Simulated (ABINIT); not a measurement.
# Zone-centre vibrations of KF

Carobbiite (KF, space group Fm3̄m, No. 225), with a = 5.158 Å. Zone-centre modes computed with LDA in ABINIT, at the computed lattice constants. Each line is drawn with a width of 6 cm⁻¹, chosen for the plot; the lines are those of transverse modes, and the longitudinal ones of polar modes lie higher.

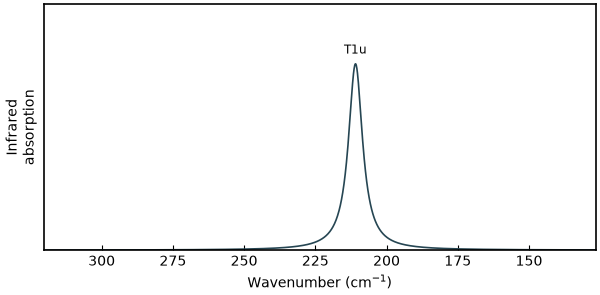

With two atoms in the primitive cell there are 3 optical modes. The two transverse ones lie at 210.9 cm⁻¹; the longitudinal one is lifted by its electric field. No mode appears in both spectra, as must be in a crystal with inversion symmetry. The vibrations raise the dielectric constant from 2.10 (electrons alone) to 5.43. By the Lyddane–Sachs–Teller relation the longitudinal partner of the single infrared mode then lies at 340 cm⁻¹.

Wall times in the study that this comes from, which may hold more runs than are used here (ABINIT, LDA, KF, 2 atoms, k-mesh 6×6×6, cutoff 34 Ha), on shared hosts:

| run | hardware | wall time |
| --- | --- | --- |
| single point | 4 MPI ranks of Arm Neoverse V1 | 9.2 s |
| zone-centre linear response | 4 MPI ranks of Arm Neoverse V1 | 11 min |
| zone-centre analysis | 1 thread of Arm Neoverse V1 | 1 s |

Each time is that of one step. Some steps read the files of earlier runs, which need not all be listed here.
